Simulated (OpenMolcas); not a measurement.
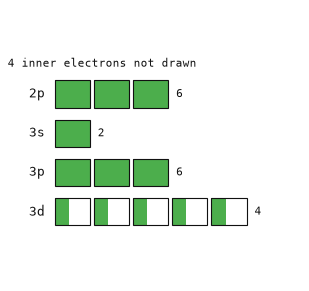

The outer shells of the leading configuration of the lowest level: a box for each of the 2l + 1 orbitals, shaded by the share of the shell that is filled, with the electron count at the right.

# Cr²⁺: multiconfigurational calculation (part 1 of 2)

Cr²⁺, among 6 point charges of −0.65 e at 1.77 Å, trigonal prism (D3h), axial distortion 0.91, whose field is part of the energies. Computed at this level: state-averaged CASSCF, active space 4 electrons in the shell 3d, basis ANO-RCC-VTZP, DKH2 scalar Hamiltonian, spin-orbit coupling by RASSI with atomic mean-field integrals (OpenMolcas).

Key numbers:

```tsv
quantity	value
outcome	converged
energy of the lowest spin-free term	−1051.22380 hartree
energy of the lowest spin-orbit level	−1051.22449 hartree
largest spread among components of a term	0.1 cm⁻¹
hardware	1 CPU thread, shared host
wall time	19 s
```

Remarks:

Without dynamic correlation the splittings between terms come out too large, often by 20 to 50 %. To bear in mind: point charges lack covalency, field too small at true ligand charges; small active space favours high spin, ground spin may be wrong.

Input:
```
&GATEWAY
Coord
1

Cr 0.0 0.0 0.0
Basis=ANO-RCC-VTZP
Group=NoSym
NoMove
AngMom=0.0 0.0 0.0
AMFI
XField
6 Angstrom 0
1.244591 0.000000 1.258528 -0.650000
-0.622296 1.077848 1.258528 -0.650000
-0.622296 -1.077848 1.258528 -0.650000
1.244591 0.000000 -1.258528 -0.650000
-0.622296 1.077848 -1.258528 -0.650000
-0.622296 -1.077848 -1.258528 -0.650000
&SEWARD
&RASSCF
FileOrb=start.orb
Symmetry=1
Spin=5
nActEl=4 0 0
Inactive=9
Ras2=5
CIRoot=5 5 1
SDav=5
CIMx=300
Iter=120 100
PrWF=0.3
OrbListing=Nothing
MaxOrb=0
>>> COPY $Project.JobIph JOB001
&RASSCF
FileOrb=start.orb
Symmetry=1
Spin=3
nActEl=4 0 0
Inactive=9
Ras2=5
CIRoot=45 45 1
SDav=45
CIMx=300
Iter=120 100
PrWF=0.3
OrbListing=Nothing
MaxOrb=0
>>> COPY $Project.JobIph JOB002
&RASSCF
FileOrb=start.orb
Symmetry=1
Spin=1
nActEl=4 0 0
Inactive=9
Ras2=5
CIRoot=50 50 1
SDav=50
CIMx=300
Iter=120 100
PrWF=0.3
OrbListing=Nothing
MaxOrb=0
>>> COPY $Project.JobIph JOB003
&RASSI
NrOfJobIphs=3 5 45 50
1 2 3 4 5
1 2 3 4 5 6 7 8 9 10 11 12 13 14 15 16 17 18 19 20 21 22 23 24 25 26 27
28 29 30 31 32 33 34 35 36 37 38 39 40 41 42 43 44 45
1 2 3 4 5 6 7 8 9 10 11 12 13 14 15 16 17 18 19 20 21 22 23 24 25 26 27
28 29 30 31 32 33 34 35 36 37 38 39 40 41 42 43 44 45 46 47 48 49 50
IphNames
JOB001
JOB002
JOB003
EJob
SpinOrbit
DIPRint=1.0
SOCoupling=1000.0
Subsets=2
Property=9
'ANGMOM' 1 'ANGMOM' 2 'ANGMOM' 3 'MLTPL  1' 1 'MLTPL  1' 2 'MLTPL  1' 3
'AMFI' 1 'AMFI' 2 'AMFI' 3
SOProperty=3
'ANGMOM' 1 'ANGMOM' 2 'ANGMOM' 3
```

The file start.orb holds starting orbitals from an earlier step. A driver script formed the levels outside the program, from RASSI's spin-orbit matrix and the active-space energies, averaged over the components of each term or state.

Log (extracts):
```
--- SEWARD ---
Basis set label: CR.ANO-RCC...6S5P3D2F1G.

      Electronic valence basis set:
      ------------------
      Associated Effective Charge  24.000000 au
      Associated Actual Charge     24.000000 au
      Nuclear Model: Point charge

      Shell  nPrim  nBasis  Cartesian Spherical Contaminant
         s      21       6        X
         p      15       5        X
         d      10       3                 X
         f       6       2                 X
         g       4       1                 X
                  Relativistic Douglas-Kroll-Hess integrals:
                    - DKH order of Hamiltonian: 2
                    - DKH order of Properties : 0
                  Atomic mean-field integrals
--- RASSCF ---
Wave function specifications:
      -----------------------------

      Number of closed shell electrons          18
      Number of electrons in active shells       4
      Max number of holes in RAS1 space          0
      Max nr of electrons in RAS3 space          0
      Number of inactive orbitals                9
      Number of active orbitals                  5
      Number of secondary orbitals              45
      Spin quantum number                      2.0
      State symmetry                             1
Orbital specifications:
      -----------------------

      Symmetry species                           1
                                                 a
      Frozen orbitals                            0
      Inactive orbitals                          9
      Active orbitals                            5
      RAS1 orbitals                              0
      RAS2 orbitals                              5
      RAS3 orbitals                              0
      Secondary orbitals                        45
      Deleted orbitals                           0
      Number of basis functions                 59
      Number of CSFs                             5
      Number of root(s) required                 5
      Iter CI   SX   CI       RASSCF       Energy    max ROT     max BLB   max BLB  Level Ln srch  Step   QN
          iter iter root      energy       change     param      element    value   shift minimum  type update
 Nr of preliminary CI iterations:   1
      Total energies have been shifted. Add                -1000.00 au
        1   1   15    0   -51.13390628    0.00E+00  -1.28E-01*   9  23 1 -1.81E-01*  0.33   0.00    SX    NO
        2   1   15    0   -51.20081958   -6.69E-02*  3.28E-02    8  22 1  1.34E-01*  0.51   0.00    SX    NO
        3   1   14    0   -51.21050859   -9.69E-03* -1.58E-02    9  23 1 -3.67E-02*  0.44   0.00    SX    NO
        4   1   13    0   -51.21200001   -1.49E-03*  1.23E-02    8  22 1  1.86E-02*  0.47   0.00    SX    NO
        5   1   12    0   -51.21230725   -3.07E-04* -6.42E-03    9  23 1 -6.92E-03*  0.45   0.84    QN   YES
        6   1   11    0   -51.21238574   -7.85E-05* -4.90E-03    9  23 1 -2.06E-03*  0.45   1.77    LS   YES
        7   1   11    0   -51.21240407   -1.83E-05* -4.41E-03    7  21 1  1.77E-03*  0.46   1.01    QN   YES
        8   1   10    0   -51.21241468   -1.06E-05*  1.61E-03   12  29 1 -4.42E-04*  0.45   1.33    QN   YES
        9   1    9    0   -51.21241572   -1.04E-06*  1.63E-04    8  22 1 -1.15E-04*  0.45   1.12    QN   YES
       10   1    8    0   -51.21241579   -6.83E-08* -1.02E-04    7  21 1 -3.88E-05   0.45   1.42    QN   YES
       11   1    7    0   -51.21241580   -1.09E-08*  1.40E-05    8  22 1  7.30E-06   0.45   1.09    QN   YES
       12   1    5    0   -51.21241580   -3.89E-10  -3.35E-06    8  22 1  4.75E-06   0.45   1.36    QN   YES
      Convergence after 12 iterations
       13   1    5    0   -51.21241580   -4.59E-11  -3.35E-06    7  18 1 -6.00E-07   0.45   1.36    QN   YES
      Natural orbitals and occupation numbers for root  1
      sym 1:   1.000000  -0.000000   1.000000   1.000000   1.000000
      Natural orbitals and occupation numbers for root  2
      sym 1:   1.000000   0.000000   1.000000   1.000000   1.000000
      Natural orbitals and occupation numbers for root  3
      sym 1:   1.000000   1.000000   0.000000   1.000000   1.000000
::    RASSCF root number  1 Total energy:  -1051.22379545
::    RASSCF root number  2 Total energy:  -1051.22379543
::    RASSCF root number  3 Total energy:  -1051.21701134
::    RASSCF root number  4 Total energy:  -1051.19873839
::    RASSCF root number  5 Total energy:  -1051.19873839
--- RASSCF ---
Wave function specifications:
      -----------------------------

      Number of closed shell electrons          18
      Number of electrons in active shells       4
      Max number of holes in RAS1 space          0
      Max nr of electrons in RAS3 space          0
      Number of inactive orbitals                9
      Number of active orbitals                  5
      Number of secondary orbitals              45
      Spin quantum number                      1.0
      State symmetry                             1
Orbital specifications:
      -----------------------

      Symmetry species                           1
                                                 a
      Frozen orbitals                            0
      Inactive orbitals                          9
      Active orbitals                            5
      RAS1 orbitals                              0
      RAS2 orbitals                              5
      RAS3 orbitals                              0
      Secondary orbitals                        45
      Deleted orbitals                           0
      Number of basis functions                 59
      Number of CSFs                            45
      Number of root(s) required                45
      Iter CI   SX   CI       RASSCF       Energy    max ROT     max BLB   max BLB  Level Ln srch  Step   QN
          iter iter root      energy       change     param      element    value   shift minimum  type update
 Nr of preliminary CI iterations:   1
      Total energies have been shifted. Add                -1000.00 au
        1   1   14    0   -51.07441996    0.00E+00   1.71E-02   14  31 1 -1.56E-02*  0.45   0.00    SX    NO
        2   1   13    0   -51.07587746   -1.46E-03*  4.02E-03    7  22 1 -1.67E-02*  0.43   0.00    SX    NO
        3   1   13    0   -51.07604454   -1.67E-04*  3.64E-03   12  29 1 -2.22E-03*  0.43   0.00    SX    NO
        4   1   11    0   -51.07607314   -2.86E-05*  1.83E-03    9  23 1 -2.61E-03*  0.43   0.00    SX    NO
        5   1   10    0   -51.07608010   -6.96E-06*  2.07E-03   12  15 1  5.72E-04*  0.43   1.07    QN   YES
        6   1    9    0   -51.07608296   -2.86E-06*  1.47E-03    8  21 1  4.12E-04*  0.43   1.71    LS   YES
        7   1    9    0   -51.07608356   -6.00E-07*  2.35E-04    7  22 1  3.82E-04*  0.43   1.00    QN   YES
        8   1    9    0   -51.07608377   -2.10E-07*  1.53E-04    7  22 1  1.10E-04*  0.43   1.65    LS   YES
        9   1    8    0   -51.07608380   -3.86E-08*  3.98E-05    9  23 1 -7.24E-05   0.43   1.00    QN   YES
       10   1    7    0   -51.07608381   -5.34E-09  -2.21E-05    9  23 1 -9.33E-06   0.43   1.23    QN   YES
      Convergence after 10 iterations
       11   1    7    0   -51.07608381   -5.88E-10  -2.21E-05   14  18 1 -2.84E-06   0.43   1.23    QN   YES
      Natural orbitals and occupation numbers for root  1
      sym 1:   0.961750   0.121917   1.832664   0.121918   0.961750
      Natural orbitals and occupation numbers for root  2
      sym 1:   0.998862   0.499997   1.000007   0.500003   1.001131
      Natural orbitals and occupation numbers for root  3
      sym 1:   1.001131   0.500001   1.000007   0.499999   0.998863
::    RASSCF root number  1 Total energy:  -1051.13566816
::    RASSCF root number  2 Total energy:  -1051.13496463
::    RASSCF root number  3 Total energy:  -1051.13496463
::    RASSCF root number  4 Total energy:  -1051.13164901
::    RASSCF root number  5 Total energy:  -1051.13164901
::    RASSCF root number  6 Total energy:  -1051.12918684
::    RASSCF root number  7 Total energy:  -1051.12915467
::    RASSCF root number  8 Total energy:  -1051.12868689
::    RASSCF root number  9 Total energy:  -1051.12868688
::    RASSCF root number 10 Total energy:  -1051.12378413
::    RASSCF root number 11 Total energy:  -1051.12378413
::    RASSCF root number 12 Total energy:  -1051.12355202
::    RASSCF root number 13 Total energy:  -1051.12355202
::    RASSCF root number 14 Total energy:  -1051.11541030
::    RASSCF root number 15 Total energy:  -1051.11541029
::    RASSCF root number 16 Total energy:  -1051.11314360
::    RASSCF root number 17 Total energy:  -1051.11228584
::    RASSCF root number 18 Total energy:  -1051.11209236
::    RASSCF root number 19 Total energy:  -1051.11132807
::    RASSCF root number 20 Total energy:  -1051.11132806
::    RASSCF root number 21 Total energy:  -1051.10502836
::    RASSCF root number 22 Total energy:  -1051.09818814
::    RASSCF root number 23 Total energy:  -1051.09561278
::    RASSCF root number 24 Total energy:  -1051.09561278
::    RASSCF root number 25 Total energy:  -1051.09513581
::    RASSCF root number 26 Total energy:  -1051.09512541
::    RASSCF root number 27 Total energy:  -1051.08954538
::    RASSCF root number 28 Total energy:  -1051.08954538
::    RASSCF root number 29 Total energy:  -1051.08609204
::    RASSCF root number 30 Total energy:  -1051.08609204
--- RASSCF ---
Wave function specifications:
      -----------------------------

      Number of closed shell electrons          18
      Number of electrons in active shells       4
      Max number of holes in RAS1 space          0
      Max nr of electrons in RAS3 space          0
      Number of inactive orbitals                9
      Number of active orbitals                  5
      Number of secondary orbitals              45
      Spin quantum number                      0.0
      State symmetry                             1
Orbital specifications:
      -----------------------

      Symmetry species                           1
                                                 a
      Frozen orbitals                            0
      Inactive orbitals                          9
      Active orbitals                            5
      RAS1 orbitals                              0
      RAS2 orbitals                              5
      RAS3 orbitals                              0
      Secondary orbitals                        45
      Deleted orbitals                           0
      Number of basis functions                 59
      Number of CSFs                            50
      Number of root(s) required                50
      Iter CI   SX   CI       RASSCF       Energy    max ROT     max BLB   max BLB  Level Ln srch  Step   QN
          iter iter root      energy       change     param      element    value   shift minimum  type update
 Nr of preliminary CI iterations:   1
      Total energies have been shifted. Add                -1000.00 au
        1   1   13    0   -51.00876231    0.00E+00  -7.36E-03   11  30 1 -7.70E-03*  0.42   0.00    SX    NO
        2   1   13    0   -51.00913757   -3.75E-04*  1.71E-03    7  22 1 -8.69E-03*  0.41   0.00    SX    NO
        3   1   12    0   -51.00918201   -4.44E-05* -1.66E-03    5  23 1 -1.16E-03*  0.41   0.00    SX    NO
        4   1   10    0   -51.00919026   -8.25E-06*  8.15E-04    9  23 1 -1.45E-03*  0.41   0.00    SX    NO
        5   1   10    0   -51.00919242   -2.16E-06*  8.98E-04    8  21 1  3.17E-04*  0.41   1.00    QN   YES
        6   1    9    0   -51.00919332   -9.02E-07*  7.99E-04    7  22 1  2.24E-04*  0.41   1.89    LS   YES
        7   1    9    0   -51.00919358   -2.58E-07*  1.14E-04    7  22 1  1.41E-04*  0.41   1.00    QN   YES
        8   1    8    0   -51.00919364   -5.96E-08*  7.91E-05    7  22 1  5.18E-05   0.41   1.69    LS   YES
        9   1    7    0   -51.00919365   -1.20E-08* -1.55E-05    9  23 1 -1.34E-05   0.41   1.00    QN   YES
       10   1    7    0   -51.00919365   -8.80E-10   1.51E-05    9  23 1 -4.21E-06   0.41   1.88    QN   YES
      Convergence after 10 iterations
       11   1    7    0   -51.00919365   -2.63E-10   1.51E-05    7  25 1 -7.12E-07   0.41   1.88    QN   YES
      Natural orbitals and occupation numbers for root  1
      sym 1:   1.835978   0.081462   0.999785   0.082994   0.999780
      Natural orbitals and occupation numbers for root  2
      sym 1:   1.835978   0.082994   0.999763   0.081462   0.999803
      Natural orbitals and occupation numbers for root  3
      sym 1:   0.999978   0.500017   1.002676   0.500005   0.997325
::    RASSCF root number  1 Total energy:  -1051.09572209
::    RASSCF root number  2 Total energy:  -1051.09572209
::    RASSCF root number  3 Total energy:  -1051.09089769
::    RASSCF root number  4 Total energy:  -1051.09089769
::    RASSCF root number  5 Total energy:  -1051.09005672
::    RASSCF root number  6 Total energy:  -1051.08589102
::    RASSCF root number  7 Total energy:  -1051.08572982
::    RASSCF root number  8 Total energy:  -1051.08250495
::    RASSCF root number  9 Total energy:  -1051.08250451
::    RASSCF root number 10 Total energy:  -1051.08237905
::    RASSCF root number 11 Total energy:  -1051.08237905
::    RASSCF root number 12 Total energy:  -1051.07896389
::    RASSCF root number 13 Total energy:  -1051.07896389
::    RASSCF root number 14 Total energy:  -1051.07097898
::    RASSCF root number 15 Total energy:  -1051.07097898
::    RASSCF root number 16 Total energy:  -1051.06838918
::    RASSCF root number 17 Total energy:  -1051.06693029
::    RASSCF root number 18 Total energy:  -1051.06693029
::    RASSCF root number 19 Total energy:  -1051.06479006
::    RASSCF root number 20 Total energy:  -1051.06479006
::    RASSCF root number 21 Total energy:  -1051.06216122
::    RASSCF root number 22 Total energy:  -1051.06193168
::    RASSCF root number 23 Total energy:  -1051.05147008
::    RASSCF root number 24 Total energy:  -1051.04846385
::    RASSCF root number 25 Total energy:  -1051.04846385
::    RASSCF root number 26 Total energy:  -1051.03982975
::    RASSCF root number 27 Total energy:  -1051.03982975
::    RASSCF root number 28 Total energy:  -1051.02204981
::    RASSCF root number 29 Total energy:  -1051.02203553
::    RASSCF root number 30 Total energy:  -1051.01550577
```

(Continued in part 2.)
